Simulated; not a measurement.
# Sb₂Se₃: crystal structure

Antimonselite (Sb₂Se₃) in the orthorhombic space group Pnma; a = 12.833 Å, b = 4.032 Å and c = 11.546 Å. This is the relaxed structure, by PBE.

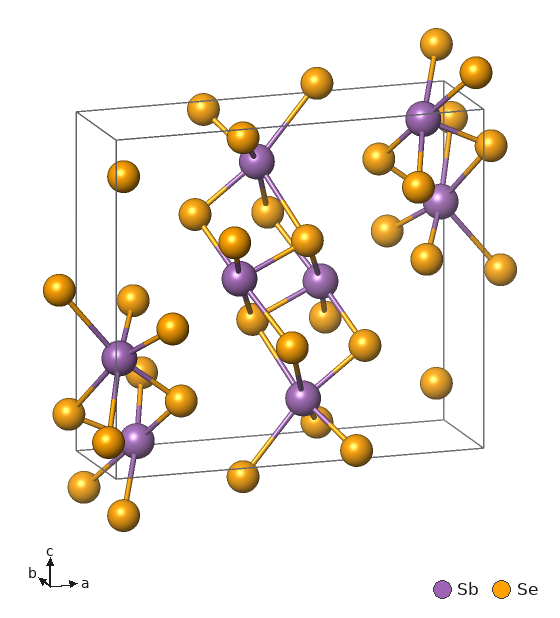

The frame is the conventional cell. Atoms beyond the cell are drawn where they complete the neighbours of those inside.

Of the 8 Sb atoms in the cell, 4 have six Se neighbours, three at 2.70–2.71 Å and three at 3.24–3.26 Å. The other 4 have five Se neighbours, three at 2.62–2.82 Å and two at 3.04 Å, at the corners of a distorted square pyramid. The bonds drawn link the atoms into layers; none run from one layer to the next.

With 4 formula units in a cell of 597.4 Å³ the density is 5.34 g/cm³.

Cost of the run (cell relaxation, PBE, Sb2Se3, 20 atoms, k-mesh 2×6×2, cutoff 420 eV): 4.1 s of wall time on 1 × NVIDIA GB200 (shared by up to 2 runs) with 16 threads of Arm Neoverse V2, shared host.
